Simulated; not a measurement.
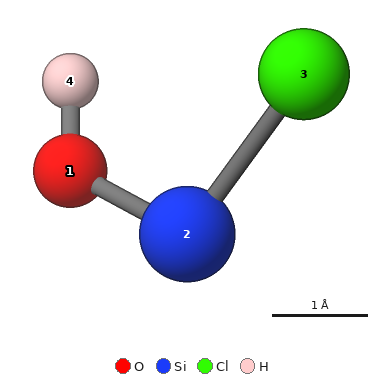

The input geometry (ball-and-stick view, seen at a tilt; atoms are numbered from 1 in the order of the input). Bond lengths as drawn: Cl–Si 2.11 Å, H–O 0.96 Å and O–Si 1.64 Å.

**Single-point calculation of SiHClO**

- system: SiHClO, SMILES O[Si]Cl
- method: RKS r2SCAN0-D4/def2-TZVPP

The geometry comes from this level: PBE0-D4/def2-TZVP.

### Output
```
Functional definition: r2SCAN0
  name "r2SCAN0"
  cite "Bursch, Neugebauer, Ehlert & Grimme, J. Chem. Phys. 156, 134105 (2022) doi:10.1063/5.0086040"
  cite "Furness, Kaplan, Ning, Perdew & Sun, J. Phys. Chem. Lett. 11, 8208 (2020) doi:10.1021/acs.jpclett.0c02405"
  cite "Furness, Kaplan, Ning, Perdew & Sun, J. Phys. Chem. Lett. 11, 9248 (2020) doi:10.1021/acs.jpclett.0c03077"
  parent r2scan
  parameter a = 0.25
  parameter k0 = 0.174
  parameter k1 = 0.065
  parameter a1 = 4.9479
  exchange = (1 - a)*r2scan_x(k0 = k0, k1 = k1, a1 = a1) + a*exact_x
  correlation = r2scan_c
826 factors; their error is unknown
mean field evaluation 1: about -22459.5128 eV, gradient 5.1e1 eV
mean field evaluation 2: about -22447.9301 eV, gradient 9.2e1 eV
mean field evaluation 4: about -22463.7528 eV, gradient 3.3e0 eV
mean field evaluation 8: about -22463.8268 eV, gradient 1.8e-1 eV
mean field evaluation 16: about -22463.8268 eV, gradient 2.2e-5 eV
mean field -22463.82679467 eV, -825.5304081754 hartree, gradient 2.2e-5 eV, S^2 0.000000; 0 other end points of the search recorded, 0 dependent functions left out
reference -22463.82680123 eV, -825.5304084165 hartree; 20, 20 occupied and 109, 109 virtual orbitals, 826 factors
Total energy: -22463.84824020 eV, -825.5311962841 hartree
```

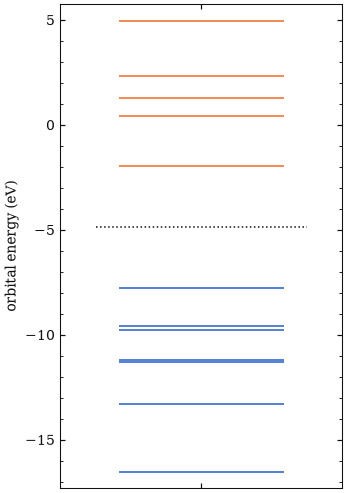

Orbital energies near the frontier; the dotted line parts filled from empty levels, and levels within 0.02 eV of each other stand side by side. Highest filled −7.76 eV, lowest empty −1.96 eV, 5.80 eV apart.

The run was set up as follows.

### Input
```yaml
crystal:
  periodic: [false, false, false]
  atoms:
    - {symbol: O, position_ang: [-0.911755, 0.450160, -0.308684]}
    - {symbol: Si, position_ang: [-0.434209, -0.789716, 0.647025]}
    - {symbol: Cl, position_ang: [1.662272, -0.701008, 0.421355]}
    - {symbol: H, position_ang: [-0.260807, 0.980362, -0.779997]}
basis:
  gaussian: {orbitals: def2-TZVPP}
hamiltonian: {xc: {name: r2SCAN0}, dispersion: d4}
output: {orbitals: {seedname: orbitals}}
```

### Results in brief

| quantity | value |
| --- | --- |
| outcome | converged |
| total energy | −22463.8482 eV |
| mean-field energy | −22463.8268 eV |
| dispersion energy | −0.0214 eV |
| SCF solution under orbital rotations | stable |
| HOMO | −7.76 eV |
| LUMO | −1.96 eV |
| hardware | 2 CPU threads, shared host |
| wall time | 1.8 s (CPU time 3.2 s) |
| peak memory | 0.26 GiB |
